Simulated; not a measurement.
**C₄H₄F₆O: one molecule under many settings**

Aim: run C₄H₄F₆O under a spread of inputs, and see what each costs and gives.

Computed with an electronic-structure code, Gaussian basis. Level: the settings change from run to run.

## Step 1: The geometry

The geometry comes from an earlier relaxation with PBE0-D4 in a triple-zeta def2 set; it is a stationary point, not always the lowest conformer.

SMILES `FCC(F)(F)OC(F)(F)CF`, 15 atoms, charge 0, spin multiplicity 1.

Atoms are counted from 1 here; the program's logs count them from 0.

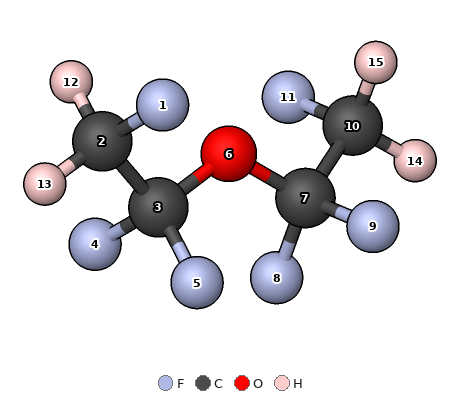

The structure; fluorine light blue, carbon dark grey, oxygen red, hydrogen pink; atoms are numbered from 1 in the order of the file.

## Step 2: BLYP/aug-cc-pVDZ

This run has unrestricted orbitals, density fitting with cc-pVTZ-jkfit, high accuracy.

in.yaml reads:

```yaml
crystal:
  periodic: [false, false, false]
  atoms:
    - {symbol: F, position_ang: [-2.184910, 1.793408, 0.285536]}
    - {symbol: C, position_ang: [-2.248442, 0.658986, -0.470158]}
    - {symbol: C, position_ang: [-1.231867, -0.351645, 0.020313]}
    - {symbol: F, position_ang: [-1.371682, -1.468606, -0.721654]}
    - {symbol: F, position_ang: [-1.466586, -0.693370, 1.296114]}
    - {symbol: O, position_ang: [0.029476, 0.174545, -0.133579]}
    - {symbol: C, position_ang: [1.111499, -0.361174, 0.525037]}
    - {symbol: F, position_ang: [1.062177, -1.701689, 0.536321]}
    - {symbol: F, position_ang: [1.131405, 0.045842, 1.810186]}
    - {symbol: C, position_ang: [2.382164, 0.132943, -0.135732]}
    - {symbol: F, position_ang: [2.437315, -0.298873, -1.428989]}
    - {symbol: H, position_ang: [-2.030212, 0.898254, -1.513144]}
    - {symbol: H, position_ang: [-3.241646, 0.213055, -0.380645]}
    - {symbol: H, position_ang: [3.232625, -0.266427, 0.421533]}
    - {symbol: H, position_ang: [2.388674, 1.224752, -0.111158]}
basis:
  gaussian: {orbitals: aug-cc-pVDZ, fitting: {mean_field: cc-pVTZ-jkfit}}
magnetization: {spin_polarized: true, initial_magnetization: 0}
hamiltonian: {xc: {name: BLYP}}
accuracy: high
output: {forces: true}
```

Started as:

```sh
dft run in.yaml --threads 4 --pin off --events-out ev --progress --plain --max-ram 66560MiB --backend cuda --devices 0, --max-vram 37GiB
```

What it wrote (excerpt; [...] marks lines left out):

```text
Functional definition: BLYP
  name "BLYP"
  cite "Becke, Phys. Rev. A 38, 3098 (1988) doi:10.1103/PhysRevA.38.3098"
  cite "Lee, Yang & Parr, Phys. Rev. B 37, 785 (1988) doi:10.1103/PhysRevB.37.785"
[...]
989 factors; integrals over basis functions are off by at most 2.5e-1 eV
[...]
mean field -22560.58532758 eV, -829.0862186746 hartree, gradient 8.4e-8 eV, S^2 0.000000; 0 other end points of the search recorded, 0 dependent functions left out
[...]
reference -22560.58541437 eV, -829.0862218640 hartree; 45, 45 occupied and 244, 244 virtual orbitals, 989 factors
Total energy: -22560.58541437 eV, -829.0862218640 hartree
Atom 0 at    -2.184910     1.793408     0.285536 Å, force     0.008403     1.269206     0.788623 eV/Å
Atom 1 at    -2.248442     0.658986    -0.470158 Å, force    -0.213379    -0.621777    -0.621890 eV/Å
Atom 2 at    -1.231867    -0.351645     0.020313 Å, force    -0.209842     0.804746    -0.294724 eV/Å
Atom 3 at    -1.371682    -1.468606    -0.721654 Å, force    -0.222371    -1.449634    -0.980058 eV/Å
Atom 4 at    -1.466586    -0.693370     1.296114 Å, force    -0.382143    -0.430587     1.634122 eV/Å
Atom 5 at     0.029476     0.174545    -0.133579 Å, force     0.164959     0.976801    -0.747349 eV/Å
Atom 6 at     1.111499    -0.361174     0.525037 Å, force     0.417979     0.428023    -0.648460 eV/Å
Atom 7 at     1.062177    -1.701689     0.536321 Å, force     0.016944    -1.732334     0.020749 eV/Å
Atom 8 at     1.131405     0.045842     1.810186 Å, force     0.068033     0.535896     1.679158 eV/Å
Atom 9 at     2.382164     0.132943    -0.135732 Å, force     0.175334     0.396226     0.794461 eV/Å
Atom 10 at     2.437315    -0.298873    -1.428989 Å, force     0.131263    -0.442339    -1.421306 eV/Å
Atom 11 at    -2.030212     0.898254    -1.513144 Å, force     0.064410     0.122597    -0.442157 eV/Å
Atom 12 at    -3.241646     0.213055    -0.380645 Å, force    -0.428157    -0.165398     0.025659 eV/Å
Atom 13 at     3.232625    -0.266427     0.421533 Å, force     0.374262    -0.153466     0.218316 eV/Å
Atom 14 at     2.388674     1.224752    -0.111158 Å, force     0.034305     0.462041    -0.005144 eV/Å
Dipole moment:     0.034506     0.204410    -0.156384 e Å
```

Wall time 10 s (1 × H100 (card shared with other runs) with 4 threads of AMD EPYC 7R13, shared host); peak host memory 0.97 GiB.

Largest force 1.764 eV/Å, dipole 1.25 D, ⟨S²⟩ 0.000.

## Step 3: B3LYP/def2-TZVP

Options: charge -1, multiplicity 2, atoms shaken by 0.08 Å, D3(BJ) with three-body dispersion, relativity set to scalar.

in.yaml reads:

```yaml
crystal:
  periodic: [false, false, false]
  atoms:
    - {symbol: F, position_ang: [-2.047889, 1.854117, 0.286485]}
    - {symbol: C, position_ang: [-2.289330, 0.759372, -0.385465]}
    - {symbol: C, position_ang: [-1.206173, -0.351303, 0.131994]}
    - {symbol: F, position_ang: [-1.414091, -1.568885, -0.849233]}
    - {symbol: F, position_ang: [-1.563100, -0.572394, 1.419391]}
    - {symbol: O, position_ang: [-0.036033, 0.254904, -0.184553]}
    - {symbol: C, position_ang: [1.018231, -0.282075, 0.545027]}
    - {symbol: F, position_ang: [1.107249, -1.678880, 0.604522]}
    - {symbol: F, position_ang: [1.209387, 0.099641, 1.804232]}
    - {symbol: C, position_ang: [2.374549, 0.184882, -0.033968]}
    - {symbol: F, position_ang: [2.330814, -0.410276, -1.526061]}
    - {symbol: H, position_ang: [-1.935922, 0.792203, -1.392666]}
    - {symbol: H, position_ang: [-3.180519, 0.129114, -0.245084]}
    - {symbol: H, position_ang: [3.274277, -0.300836, 0.513790]}
    - {symbol: H, position_ang: [2.286183, 1.141170, -0.136713]}
basis:
  gaussian: {orbitals: def2-TZVP}
total_charge: -1
magnetization: {spin_polarized: true, initial_magnetization: 1}
hamiltonian: {xc: {name: B3LYP}, dispersion: d3bjatm, pseudopotentials: {relativity: scalar}}
```

Launched as before.

What it wrote (excerpt; [...] marks lines left out):

```text
Functional definition: B3LYP
  name "B3LYP"
  cite "Stephens, Devlin, Chabalowski & Frisch, J. Phys. Chem. 98, 11623 (1994) doi:10.1021/j100096a001"
  cite "Becke, Phys. Rev. A 38, 3098 (1988) doi:10.1103/PhysRevA.38.3098"
  cite "Lee, Yang & Parr, Phys. Rev. B 37, 785 (1988) doi:10.1103/PhysRevB.37.785"
  cite "Vosko, Wilk & Nusair, Can. J. Phys. 58, 1200 (1980) doi:10.1139/p80-159"
[...]
1983 factors; their error is unknown
[...]
mean field -22582.85051932 eV, -829.9044493790 hartree, gradient 3.8e-5 eV, S^2 0.752193; 4 other end points of the search recorded, 0 dependent functions left out
reference -22582.85081203 eV, -829.9044601361 hartree; 46, 45 occupied and 319, 320 virtual orbitals, 1983 factors
Total energy: -22583.34551230 eV, -829.9226400357 hartree
Relativity: scalar
```

Wall time 8.5 s (1 × H100 (card shared with other runs) with 4 threads of AMD EPYC 7R13, shared host); peak host memory 0.95 GiB.

⟨S²⟩ 0.752.

## Step 4: r2SCAN/def2-TZVPD

Options: D3(BJ) dispersion, high accuracy.

in.yaml reads:

```yaml
crystal:
  periodic: [false, false, false]
  atoms:
    - {symbol: F, position_ang: [-2.184910, 1.793408, 0.285536]}
    - {symbol: C, position_ang: [-2.248442, 0.658986, -0.470158]}
    - {symbol: C, position_ang: [-1.231867, -0.351645, 0.020313]}
    - {symbol: F, position_ang: [-1.371682, -1.468606, -0.721654]}
    - {symbol: F, position_ang: [-1.466586, -0.693370, 1.296114]}
    - {symbol: O, position_ang: [0.029476, 0.174545, -0.133579]}
    - {symbol: C, position_ang: [1.111499, -0.361174, 0.525037]}
    - {symbol: F, position_ang: [1.062177, -1.701689, 0.536321]}
    - {symbol: F, position_ang: [1.131405, 0.045842, 1.810186]}
    - {symbol: C, position_ang: [2.382164, 0.132943, -0.135732]}
    - {symbol: F, position_ang: [2.437315, -0.298873, -1.428989]}
    - {symbol: H, position_ang: [-2.030212, 0.898254, -1.513144]}
    - {symbol: H, position_ang: [-3.241646, 0.213055, -0.380645]}
    - {symbol: H, position_ang: [3.232625, -0.266427, 0.421533]}
    - {symbol: H, position_ang: [2.388674, 1.224752, -0.111158]}
basis:
  gaussian: {orbitals: def2-TZVPD}
hamiltonian: {xc: {name: r2SCAN}, dispersion: d3bj}
accuracy: high
output: {forces: true}
```

Same command.

What it wrote (excerpt; [...] marks lines left out):

```text
Warning: the engine holds no damping parameters fitted to this dispersion correction and functional, so the run takes those fitted to r2scan beside the three-body term, which d3bj leaves out (hamiltonian.dispersion, under Limitations)
Functional definition: r2SCAN
  name "r2SCAN"
  cite "Furness, Kaplan, Ning, Perdew & Sun, J. Phys. Chem. Lett. 11, 8208 (2020) doi:10.1021/acs.jpclett.0c02405"
  cite "Furness, Kaplan, Ning, Perdew & Sun, J. Phys. Chem. Lett. 11, 9248 (2020) doi:10.1021/acs.jpclett.0c03077"
  parent r2scan
[...]
7621 factors; integrals over basis functions are off by at most 3.2e-8 eV
[...]
mean field -22561.38961435 eV, -829.1157756683 hartree, gradient 3.7e-8 eV, S^2 0.000000; 0 other end points of the search recorded, 0 dependent functions left out
[...]
reference -22561.38961619 eV, -829.1157757359 hartree; 45, 45 occupied and 419, 419 virtual orbitals, 7621 factors
Total energy: -22561.47655833 eV, -829.1189708006 hartree
[...]
Atom 4 at    -1.466586    -0.693370     1.296114 Å, force    -0.046227    -0.103879     0.421740 eV/Å
Atom 5 at     0.029476     0.174545    -0.133579 Å, force     0.050345     0.298066    -0.228020 eV/Å
Atom 6 at     1.111499    -0.361174     0.525037 Å, force     0.190602     0.132897    -0.199650 eV/Å
Atom 7 at     1.062177    -1.701689     0.536321 Å, force    -0.044647    -0.434368    -0.009910 eV/Å
Atom 8 at     1.131405     0.045842     1.810186 Å, force     0.001205     0.127842     0.419569 eV/Å
Atom 9 at     2.382164     0.132943    -0.135732 Å, force     0.054035     0.154725     0.327795 eV/Å
Atom 10 at     2.437315    -0.298873    -1.428989 Å, force    -0.002545    -0.136968    -0.367440 eV/Å
Atom 11 at    -2.030212     0.898254    -1.513144 Å, force     0.005242     0.011617    -0.033762 eV/Å
Atom 12 at    -3.241646     0.213055    -0.380645 Å, force    -0.028509    -0.015419     0.007792 eV/Å
Atom 13 at     3.232625    -0.266427     0.421533 Å, force     0.022983    -0.017024     0.017028 eV/Å
Atom 14 at     2.388674     1.224752    -0.111158 Å, force     0.002783     0.035891    -0.002579 eV/Å
Dipole moment:     0.035411     0.209770    -0.160485 e Å
```

Run time: 17 s. Hardware: 1 × H100 (card shared with other runs) with 4 threads of AMD EPYC 7R13, shared host; peak host memory 2 GiB.

Largest force 0.439 eV/Å, dipole 1.28 D.

## Step 5: B2GP-PLYP/aug-cc-pVDZ

in.yaml: that of step 4 with these lines changed.

```diff
@@ -19,5 +19,3 @@
 basis:
-  gaussian: {orbitals: def2-TZVPD}
-hamiltonian: {xc: {name: r2SCAN}, dispersion: d3bj}
-accuracy: high
-output: {forces: true}
+  gaussian: {orbitals: aug-cc-pVDZ}
+hamiltonian: {xc: {name: B2GP-PLYP}}
```

Same command.

What it wrote (excerpt; [...] marks lines left out):

```text
Functional definition: B2GP-PLYP
  name "B2GP-PLYP"
  cite "Karton, Tarnopolsky, Lamère, Schatz & Martin, J. Phys. Chem. A 112, 12868 (2008) doi:10.1021/jp801805p"
  cite "Becke, Phys. Rev. A 38, 3098 (1988) doi:10.1103/PhysRevA.38.3098"
  cite "Lee, Yang & Parr, Phys. Rev. B 37, 785 (1988) doi:10.1103/PhysRevB.37.785"
[...]
2762 factors; integrals over basis functions are off by at most 6.2e-4 eV
[...]
mean field -22520.95074851 eV, -827.6296747591 hartree, gradient 4.5e-6 eV, S^2 0.000000; 0 other end points of the search recorded, 0 dependent functions left out
11 core orbitals not correlated: weight in the atoms' cores, before any rotation towards them, 1.000 or more for the frozen orbitals, at most 0.000 for the correlated occupied ones
reference -22520.95091492 eV, -827.6296808744 hartree; 34, 34 occupied and 244, 244 virtual orbitals, 2762 factors
second order -60.89543044 eV of doubles, -0.00000000 eV of singles
Total energy: -22542.87326987 eV, -828.4353125595 hartree
```

Wall time 8.5 s (1 × H100 (card shared with other runs) with 4 threads of AMD EPYC 7R13, shared host); peak host memory 1.6 GiB.

## Step 6: B97M-V/cc-pVTZ-DK

This run has multiplicity 3, restricted open-shell orbitals, the search for lower states set to full.

in.yaml: that of step 5 with these lines changed.

```diff
@@ -19,3 +19,6 @@
 basis:
-  gaussian: {orbitals: aug-cc-pVDZ}
-hamiltonian: {xc: {name: B2GP-PLYP}}
+  gaussian: {orbitals: cc-pVTZ-DK}
+magnetization: {spin_polarized: false, initial_magnetization: 2}
+hamiltonian: {xc: {name: B97M-V}}
+scf: {lower_state_search: full}
+output: {forces: true}
```

Launched as before.

What it wrote (excerpt; [...] marks lines left out):

```text
Functional definition: B97M-V
  name "B97M-V"
  cite "Mardirossian & Head-Gordon, J. Chem. Phys. 142, 074111 (2015) doi:10.1063/1.4907719"
  cite "Becke, J. Chem. Phys. 107, 8554 (1997) doi:10.1063/1.475007"
  cite "Vydrov & Van Voorhis, J. Chem. Phys. 133, 244103 (2010) doi:10.1063/1.3521275"
  # Of w^i u^j: cxij and so on, Table III.
[...]
  gx(w, u) = cx00 + cx01*u + cx02*u^2 + (cx10 + cx11*u)*w
  gss(w, u) = css00 + css02*u^2 + css10*w + (css32*w^3 + css42*w^4)*u^2
  gos(w, u) = cos00 + cos01*u + cos03*u^3 + cos10*w + cos32*w^3*u^2
[...]
      + integral(e_c_pw_mod_opposite_spin*gos(b97_w_opposite, b97_u_opposite)) + vv10(b, c)
1943 factors; their error is unknown
[...]
mean field -22571.64351037 eV, -829.4925993966 hartree, gradient 2.7e-6 eV, S^2 2.000000; 18 other end points of the search recorded, 0 dependent functions left out
[...]
Atom 5 at     0.029476     0.174545    -0.133579 Å, force     0.124997     0.739915    -0.566124 eV/Å
Atom 6 at     1.111499    -0.361174     0.525037 Å, force     0.008302    -0.541937    -0.746965 eV/Å
Atom 7 at     1.062177    -1.701689     0.536321 Å, force    -0.027919    -0.232709     0.481203 eV/Å
Atom 8 at     1.131405     0.045842     1.810186 Å, force    -0.237985    -0.003318     0.656425 eV/Å
Atom 9 at     2.382164     0.132943    -0.135732 Å, force     0.397420     0.919362     1.274634 eV/Å
Atom 10 at     2.437315    -0.298873    -1.428989 Å, force     0.332387    -0.313329    -1.123615 eV/Å
Atom 11 at    -2.030212     0.898254    -1.513144 Å, force     0.432019     0.237920     0.086133 eV/Å
Atom 12 at    -3.241646     0.213055    -0.380645 Å, force    -0.126765     0.072130     0.504720 eV/Å
Atom 13 at     3.232625    -0.266427     0.421533 Å, force     0.056547    -0.487762    -0.186681 eV/Å
Atom 14 at     2.388674     1.224752    -0.111158 Å, force    -0.380730     0.065655    -0.318388 eV/Å
Dipole moment:    -0.006694    -0.039623     0.030315 e Å
```

It took 75 s on 1 × H100 (card shared with other runs) with 4 threads of AMD EPYC 7R13, shared host; peak host memory 1.4 GiB.

Largest force 1.621 eV/Å, dipole 0.24 D.

(Continued in part 2 of 2.)
